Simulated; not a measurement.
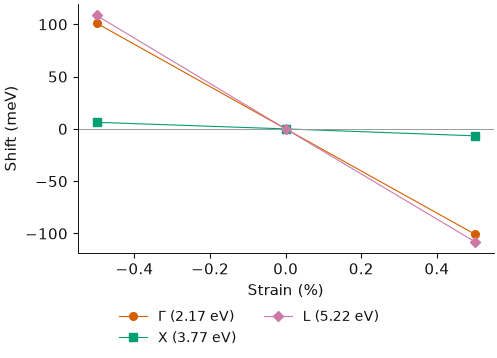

Shifts of the lowest conduction level at the points named, against the centre of the valence top at Γ (unstrained energies in the legend).

System: zincblende GaN, space group F-43m, 2 atoms in the primitive cell, in a cell relaxed beforehand; cubic a = 4.498 Å. Here all lengths are changed by ±0.5 %, and the atoms are carried along without relaxing. Level of theory: r2SCAN, built-in PAW set, no spin polarisation, no spin-orbit coupling, 10×10×10 k mesh, 500 eV cutoff, fixed occupations.

Q: How fast does each conduction level move?

A: For each 1 % of strain: −202 meV at Γ, −13 meV at X and −216 meV at L. Over dlnV = 3 % that gives deformation potentials of −6.7 eV at Γ, −0.4 eV at X and −7.2 eV at L, against the valence top.

The PAW data sets were made with another functional. LDA, GGA and most meta-GGA functionals understate gaps. The usual form of GaN is wurtzite.

Run times: 3 timed runs behind this (inputs of 2 atoms) took 4.9 to 5 s of wall time each, on one thread of Arm Neoverse V1. The hosts were shared with other jobs. The program was a development build.
